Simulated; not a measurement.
Molecular dynamics, with input and output: C3H3FZn (part 1 of 2)

C3H3FZn, computed with RKS r2SCAN/6-31G*.

The geometry comes from this level: PBE0-D4/def2-TZVP.

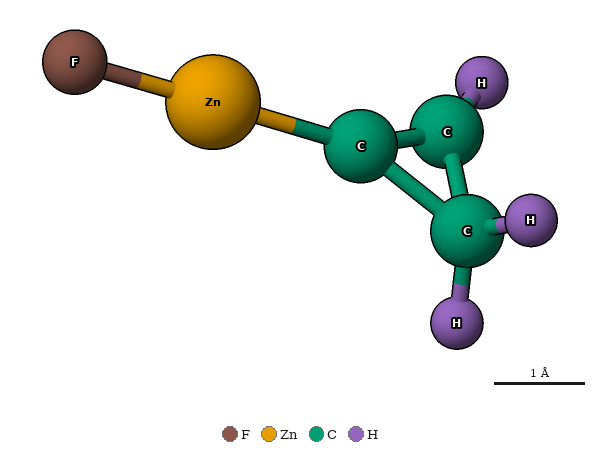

The input geometry (ball-and-stick view, seen at a tilt). Sticks mark near contacts.

Input:
```yaml
crystal:
  periodic: [false, false, false]
  atoms:
    - {symbol: F, position_ang: [1.283324, -2.888096, 2.166878]}
    - {symbol: Zn, position_ang: [0.692180, -1.522664, 1.252618]}
    - {symbol: C, position_ang: [0.061811, -0.075129, 0.257814]}
    - {symbol: C, position_ang: [-0.363918, 1.148569, 0.181840]}
    - {symbol: C, position_ang: [-0.313204, 0.458525, -1.124065]}
    - {symbol: H, position_ang: [-0.603760, 2.066612, 0.692736]}
    - {symbol: H, position_ang: [0.478358, 0.696646, -1.834159]}
    - {symbol: H, position_ang: [-1.234800, 0.115528, -1.593663]}
basis:
  gaussian: {orbitals: "6-31G*"}
hamiltonian: {xc: {name: r2SCAN}}
md: {timestep: 0.5 fs, n_steps: 30, ensemble: nvt_nose_hoover, temperature: 300, initial_velocities: maxwell_boltzmann, seed: 458}
```

Machine: 4 threads of Intel Xeon @ 2.90GHz, 15 GiB of memory available, shared host.

Run as:
```bash
dft run in.yaml --threads 4 --pin off --events-out ev --progress --plain --max-ram 10444MiB
```

Log:
```
Functional definition: r2SCAN
  name "r2SCAN"
  cite "Furness, Kaplan, Ning, Perdew & Sun, J. Phys. Chem. Lett. 11, 8208 (2020) doi:10.1021/acs.jpclett.0c02405"
  cite "Furness, Kaplan, Ning, Perdew & Sun, J. Phys. Chem. Lett. 11, 9248 (2020) doi:10.1021/acs.jpclett.0c03077"
  parent r2scan
  parameter k0 = 0.174
  parameter k1 = 0.065
  parameter a1 = 4.9479
  exchange = r2scan_x(k0 = k0, k1 = k1, a1 = a1)
  correlation = r2scan_c
1131 factors; their error is unknown
mean field evaluation 1: about -54269.8190 eV, gradient 8.5e1 eV
mean field evaluation 2: about -54215.7171 eV, gradient 1.8e2 eV
mean field evaluation 4: about -54280.7567 eV, gradient 2.7e1 eV
mean field evaluation 8: about -54282.5729 eV, gradient 2.0e-1 eV
mean field evaluation 16: about -54282.5043 eV, gradient 4.6e-3 eV
mean field -54282.50430243 eV, -1994.8452391115 hartree, gradient 5.4e-5 eV, S^2 0.000000; 0 other end points of the search recorded, 0 dependent functions left out
the calculation of the forces begins
reference -54282.50431717 eV, -1994.8452396529 hartree; 30, 30 occupied and 72, 72 virtual orbitals, 1131 factors
md step     0: t =     0.00 fs  T =   300.0 K  F+E_penalty+E_count = -54282.50430243 eV  E_kin = 0.232668 eV  conserved = -54282.27163443 eV  (31 SCF iters)
these checks for a lower state are left out or cut short: starts, cluster_reference, orbital_swaps, neighbouring_geometries, increment
1131 factors; their error is unknown
mean field -54282.50157722 eV, -1994.8451389617 hartree, gradient 1.7e-5 eV, S^2 0.000000; 0 other end points of the search recorded, 0 dependent functions left out
the calculation of the forces begins
reference -54282.50159197 eV, -1994.8451395038 hartree; 30, 30 occupied and 72, 72 virtual orbitals, 1131 factors
md step     1: t =     0.50 fs  T =   297.0 K  F+E_penalty+E_count = -54282.50157722 eV  E_kin = 0.230318 eV  conserved = -54282.27125906 eV  (33 SCF iters)
[... from here on the SCF iterations and repeated set-up lines of each step are left out, up to the last step ...]
md step     2: t =     1.00 fs  T =   271.8 K  F+E_penalty+E_count = -54282.48143333 eV  E_kin = 0.210794 eV  conserved = -54282.27063955 eV  (33 SCF iters)
md step     3: t =     1.50 fs  T =   235.9 K  F+E_penalty+E_count = -54282.45295288 eV  E_kin = 0.182935 eV  conserved = -54282.27001932 eV  (32 SCF iters)
md step     4: t =     2.00 fs  T =   201.2 K  F+E_penalty+E_count = -54282.42558790 eV  E_kin = 0.156038 eV  conserved = -54282.26955357 eV  (32 SCF iters)
md step     5: t =     2.50 fs  T =   177.0 K  F+E_penalty+E_count = -54282.40660554 eV  E_kin = 0.137304 eV  conserved = -54282.26931035 eV  (32 SCF iters)
md step     6: t =     3.00 fs  T =   168.4 K  F+E_penalty+E_count = -54282.39987139 eV  E_kin = 0.130591 eV  conserved = -54282.26929651 eV  (32 SCF iters)
md step     7: t =     3.50 fs  T =   175.6 K  F+E_penalty+E_count = -54282.40563729 eV  E_kin = 0.136180 eV  conserved = -54282.26948295 eV  (33 SCF iters)
md step     8: t =     4.00 fs  T =   194.9 K  F+E_penalty+E_count = -54282.42094930 eV  E_kin = 0.151163 eV  conserved = -54282.26982569 eV  (33 SCF iters)
md step     9: t =     4.50 fs  T =   219.4 K  F+E_penalty+E_count = -54282.44037360 eV  E_kin = 0.170161 eV  conserved = -54282.27027072 eV  (33 SCF iters)
md step    10: t =     5.00 fs  T =   240.2 K  F+E_penalty+E_count = -54282.45695214 eV  E_kin = 0.186292 eV  conserved = -54282.27074090 eV  (33 SCF iters)
md step    11: t =     5.50 fs  T =   248.3 K  F+E_penalty+E_count = -54282.46356046 eV  E_kin = 0.192555 eV  conserved = -54282.27111131 eV  (34 SCF iters)
md step    12: t =     6.00 fs  T =   237.1 K  F+E_penalty+E_count = -54282.45496182 eV  E_kin = 0.183888 eV  conserved = -54282.27120704 eV  (32 SCF iters)
md step    13: t =     6.50 fs  T =   206.0 K  F+E_penalty+E_count = -54282.43049308 eV  E_kin = 0.159788 eV  conserved = -54282.27086517 eV  (33 SCF iters)
md step    14: t =     7.00 fs  T =   163.0 K  F+E_penalty+E_count = -54282.39633050 eV  E_kin = 0.126431 eV  conserved = -54282.27008438 eV  (34 SCF iters)
md step    15: t =     7.50 fs  T =   124.0 K  F+E_penalty+E_count = -54282.36512013 eV  E_kin = 0.096158 eV  conserved = -54282.26916866 eV  (34 SCF iters)
md step    16: t =     8.00 fs  T =   106.6 K  F+E_penalty+E_count = -54282.35111660 eV  E_kin = 0.082700 eV  conserved = -54282.26864344 eV  (34 SCF iters)
md step    17: t =     8.50 fs  T =   120.8 K  F+E_penalty+E_count = -54282.36232392 eV  E_kin = 0.093693 eV  conserved = -54282.26888007 eV  (33 SCF iters)
md step    18: t =     9.00 fs  T =   162.0 K  F+E_penalty+E_count = -54282.39509765 eV  E_kin = 0.125620 eV  conserved = -54282.26975816 eV  (51 SCF iters)
md step    19: t =     9.50 fs  T =   213.4 K  F+E_penalty+E_count = -54282.43591335 eV  E_kin = 0.165474 eV  conserved = -54282.27076528 eV  (33 SCF iters)
md step    20: t =    10.00 fs  T =   255.2 K  F+E_penalty+E_count = -54282.46891931 eV  E_kin = 0.197891 eV  conserved = -54282.27141293 eV  (32 SCF iters)
md step    21: t =    10.50 fs  T =   273.8 K  F+E_penalty+E_count = -54282.48339243 eV  E_kin = 0.212326 eV  conserved = -54282.27151897 eV  (33 SCF iters)
md step    22: t =    11.00 fs  T =   265.9 K  F+E_penalty+E_count = -54282.47684662 eV  E_kin = 0.206188 eV  conserved = -54282.27118105 eV  (32 SCF iters)
md step    23: t =    11.50 fs  T =   237.1 K  F+E_penalty+E_count = -54282.45387846 eV  E_kin = 0.183860 eV  conserved = -54282.27060775 eV  (33 SCF iters)
md step    24: t =    12.00 fs  T =   198.2 K  F+E_penalty+E_count = -54282.42307172 eV  E_kin = 0.153722 eV  conserved = -54282.26999871 eV  (32 SCF iters)
md step    25: t =    12.50 fs  T =   161.2 K  F+E_penalty+E_count = -54282.39384803 eV  E_kin = 0.125049 eV  conserved = -54282.26949943 eV  (32 SCF iters)
md step    26: t =    13.00 fs  T =   136.2 K  F+E_penalty+E_count = -54282.37406780 eV  E_kin = 0.105613 eV  conserved = -54282.26920005 eV  (32 SCF iters)
md step    27: t =    13.50 fs  T =   129.1 K  F+E_penalty+E_count = -54282.36849058 eV  E_kin = 0.100133 eV  conserved = -54282.26914611 eV  (33 SCF iters)
md step    28: t =    14.00 fs  T =   141.2 K  F+E_penalty+E_count = -54282.37798716 eV  E_kin = 0.109478 eV  conserved = -54282.26934554 eV  (33 SCF iters)
md step    29: t =    14.50 fs  T =   168.3 K  F+E_penalty+E_count = -54282.39940952 eV  E_kin = 0.130532 eV  conserved = -54282.26977096 eV  (34 SCF iters)
these checks for a lower state are left out or cut short: starts, cluster_reference, orbital_swaps, neighbouring_geometries, increment
1131 factors; their error is unknown
mean field evaluation 256: about -54282.4261 eV, gradient 1.6e-5 eV
mean field -54282.42608855 eV, -1994.8423648044 hartree, gradient 1.6e-5 eV, S^2 0.000000; 0 other end points of the search recorded, 0 dependent functions left out
the calculation of the forces begins
reference -54282.42610338 eV, -1994.8423653494 hartree; 30, 30 occupied and 72, 72 virtual orbitals, 1131 factors
1131 factors; their error is unknown
mean field -54282.42608855 eV, -1994.8423648044 hartree, gradient 1.6e-5 eV, S^2 0.000000; 1 other end points of the search recorded, 0 dependent functions left out
the calculation of the forces begins
reference -54282.42610338 eV, -1994.8423653494 hartree; 30, 30 occupied and 72, 72 virtual orbitals, 1131 factors
md step    30: t =    15.00 fs  T =   202.0 K  F+E_penalty+E_count = -54282.42608855 eV  E_kin = 0.156700 eV  conserved = -54282.27035345 eV  (51 SCF iters)
```

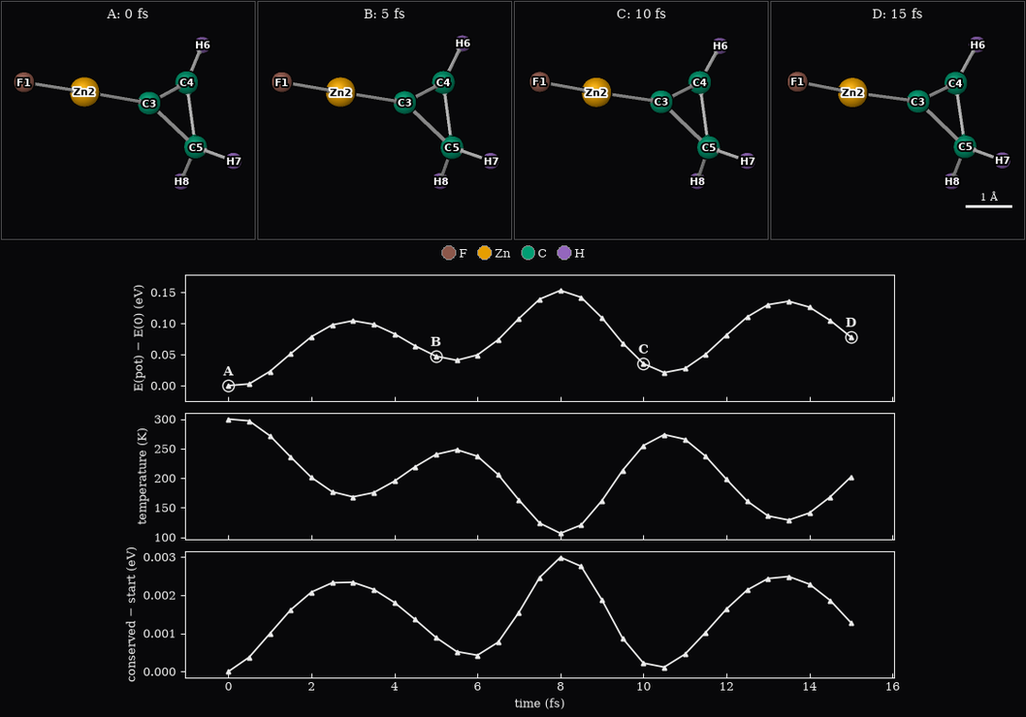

Frames of the molecular dynamics (ball-and-stick, seen at a tilt) above the curves, on which the letters mark them. The trajectory kept here has 31 frames over 15 fs. The temperature starts at 300 K, ranges from 107 to 300 K and averages 181 K over the second half. The potential energy ends 0.078 eV above its first value. The conserved quantity stays within 0.003 eV. After an unweighted best fit of the last frame on the first, the root-mean-square displacement is 0.05 Å.

```
Total energy: -54282.42610338 eV, -1994.8423653494 hartree
Atom 0 at     1.320599    -2.814883     2.129487 Å, force     0.383022    -0.891844     0.539532 eV/Å
Atom 1 at     0.669165    -1.544690     1.257835 Å, force    -0.512448     1.449205    -0.781667 eV/Å
Atom 2 at     0.079928    -0.063414     0.295964 Å, force     0.567785    -2.446634     0.169061 eV/Å
Atom 3 at    -0.348757     1.135494     0.175347 Å, force    -0.567455     3.517955     0.678830 eV/Å
Atom 4 at    -0.292574     0.456621    -1.120526 Å, force     0.109652    -0.250522    -0.014827 eV/Å
Atom 5 at    -0.509077     2.149408     0.635486 Å, force     0.053177    -1.240775    -0.376396 eV/Å
Atom 6 at     0.509537     0.679711    -1.820818 Å, force     0.202033     0.035590    -0.151998 eV/Å
Atom 7 at    -1.212768     0.137313    -1.602799 Å, force    -0.235766    -0.172975    -0.062535 eV/Å
Dipole moment:    -0.145544     0.275535    -0.107980 e Å
```

Trajectory as extended XYZ (Å, eV, eV/Å), 31 frames, from step=0 to step=30:
```
8
Properties=species:S:1:pos:R:3:forces:R:3 step=0 time_fs=0.0 energy=-54282.50430 temperature=300.0
F     1.2833   -2.8881    2.1669   -0.3445   0.7901  -0.5468
Zn    0.6922   -1.5227    1.2526    0.1186  -0.2613   0.2142
C     0.0618   -0.0751    0.2578    0.4877  -1.2216   0.5228
C    -0.3639    1.1486    0.1818   -0.1691   0.5477   0.1218
C    -0.3132    0.4585   -1.1241   -0.0139  -0.0147  -0.1365
H    -0.6038    2.0666    0.6927   -0.0500   0.1780   0.0728
H     0.4784    0.6966   -1.8342    0.1327   0.0407  -0.1449
H    -1.2348    0.1155   -1.5937   -0.1614  -0.0589  -0.1035
8
Properties=species:S:1:pos:R:3:forces:R:3 step=1 time_fs=0.5 energy=-54282.50158 temperature=297.0
F     1.2848   -2.8861    2.1660   -0.3328   0.7550  -0.5244
Zn    0.6914   -1.5234    1.2528    0.1199  -0.2487   0.2101
C     0.0637   -0.0763    0.2597    0.3764  -1.0161   0.4574
C    -0.3648    1.1490    0.1812   -0.2456   1.0506   0.4574
C    -0.3125    0.4574   -1.1255    0.0553   0.0776   0.1065
H    -0.6034    2.0908    0.6990    0.1204  -0.5218  -0.2934
H     0.4759    0.6970   -1.8323    0.2446   0.0657  -0.2293
H    -1.2319    0.1264   -1.5934   -0.3383  -0.1622  -0.1842
8
Properties=species:S:1:pos:R:3:forces:R:3 step=2 time_fs=1.0 energy=-54282.48143 temperature=271.8
F     1.2863   -2.8841    2.1651   -0.3198   0.7173  -0.5002
Zn    0.6906   -1.5242    1.2529    0.1211  -0.2367   0.2061
C     0.0658   -0.0778    0.2617    0.2552  -0.7831   0.3833
C    -0.3656    1.1497    0.1806   -0.2739   1.4027   0.7157
C    -0.3118    0.4564   -1.1268    0.1186   0.1632   0.3291
H    -0.6027    2.1137    0.7045    0.2506  -1.0964  -0.5845
H     0.4740    0.6975   -1.8310    0.3371   0.0851  -0.2971
H    -1.2297    0.1369   -1.5937   -0.4888  -0.2521  -0.2522
8
Properties=species:S:1:pos:R:3:forces:R:3 step=3 time_fs=1.5 energy=-54282.45295 temperature=235.9
F     1.2877   -2.8819    2.1641   -0.3055   0.6770  -0.4742
Zn    0.6899   -1.5250    1.2531    0.1219  -0.2247   0.2019
C     0.0678   -0.0794    0.2638    0.1250  -0.5251   0.3000
C    -0.3666    1.1506    0.1801   -0.2550   1.5934   0.8927
C    -0.3110    0.4553   -1.1281    0.1668   0.2386   0.5159
H    -0.6014    2.1340    0.7087    0.3407  -1.5326  -0.7965
H     0.4730    0.6982   -1.8303    0.4007   0.0962  -0.3408
H    -1.2288    0.1468   -1.5945   -0.5946  -0.3228  -0.2990
8
Properties=species:S:1:pos:R:3:forces:R:3 step=4 time_fs=2.0 energy=-54282.42559 temperature=201.2
F     1.2890   -2.8797    2.1630   -0.2898   0.6341  -0.4464
Zn    0.6891   -1.5258    1.2533    0.1220  -0.2121   0.1973
C     0.0699   -0.0810    0.2659   -0.0124  -0.2469   0.2076
C    -0.3676    1.1519    0.1799   -0.1947   1.6319   0.9941
C    -0.3102    0.4543   -1.1293    0.1923   0.3015   0.6547
H    -0.5993    2.1507    0.7109    0.3947  -1.8350  -0.9346
H     0.4729    0.6991   -1.8305    0.4289   0.0969  -0.3550
H    -1.2292    0.1560   -1.5960   -0.6411  -0.3704  -0.3176
8
Properties=species:S:1:pos:R:3:forces:R:3 step=5 time_fs=2.5 energy=-54282.40661 temperature=177.0
F     1.2904   -2.8774    2.1619   -0.2728   0.5885  -0.4168
Zn    0.6883   -1.5266    1.2535    0.1212  -0.1980   0.1918
C     0.0720   -0.0828    0.2681   -0.1543   0.0448   0.1069
C    -0.3686    1.1535    0.1798   -0.1001   1.5347   1.0277
C    -0.3094    0.4534   -1.1304    0.1906   0.3514   0.7390
H    -0.5962    2.1629    0.7109    0.4176  -2.0137  -1.0063
H     0.4738    0.7003   -1.8316    0.4189   0.0862  -0.3377
H    -1.2312    0.1642   -1.5983   -0.6210  -0.3939  -0.3047
8
Properties=species:S:1:pos:R:3:forces:R:3 step=6 time_fs=3.0 energy=-54282.39987 temperature=168.4
F     1.2917   -2.8750    2.1607   -0.2544   0.5402  -0.3854
Zn    0.6876   -1.5274    1.2536    0.1189  -0.1817   0.1850
C     0.0740   -0.0845    0.2703   -0.2979   0.3422  -0.0004
C    -0.3697    1.1554    0.1799    0.0223   1.3175   0.9998
C    -0.3086    0.4525   -1.1313    0.1615   0.3891   0.7693
H    -0.5922    2.1704    0.7085    0.4133  -2.0767  -1.0176
H     0.4757    0.7016   -1.8335    0.3718   0.0646  -0.2900
H    -1.2347    0.1715   -1.6014   -0.5356  -0.3953  -0.2607
8
Properties=species:S:1:pos:R:3:forces:R:3 step=7 time_fs=3.5 energy=-54282.40564 temperature=175.6
F     1.2929   -2.8726    2.1595   -0.2346   0.4893  -0.3523
Zn    0.6868   -1.5282    1.2538    0.1150  -0.1621   0.1764
C     0.0760   -0.0862    0.2725   -0.4398   0.6372  -0.1120
C    -0.3707    1.1575    0.1803    0.1671   0.9907   0.9138
C    -0.3077    0.4517   -1.1321    0.1093   0.4170   0.7526
H    -0.5871    2.1728    0.7037    0.3843  -2.0270  -0.9713
H     0.4785    0.7032   -1.8360    0.2933   0.0336  -0.2167
H    -1.2395    0.1779   -1.6050   -0.3946  -0.3788  -0.1904
8
Properties=species:S:1:pos:R:3:forces:R:3 step=8 time_fs=4.0 energy=-54282.42095 temperature=194.9
F     1.2942   -2.8701    2.1583   -0.2135   0.4358  -0.3176
Zn    0.6861   -1.5291    1.2541    0.1091  -0.1386   0.1653
C     0.0779   -0.0877    0.2747   -0.5769   0.9216  -0.2252
C    -0.3717    1.1599    0.1808    0.3307   0.5586   0.7699
C    -0.3068    0.4510   -1.1327    0.0413   0.4377   0.7010
H    -0.5812    2.1704    0.6965    0.3317  -1.8613  -0.8672
H     0.4821    0.7048   -1.8391    0.1918  -0.0039  -0.1247
H    -1.2452    0.1833   -1.6091   -0.2142  -0.3500  -0.1014
```

Run time: the run behind this (8 atoms in its input) took 42 s (wall time) on 4 threads of Intel Xeon Platinum 8375C. The machine was shared with other jobs. The program was a development build.
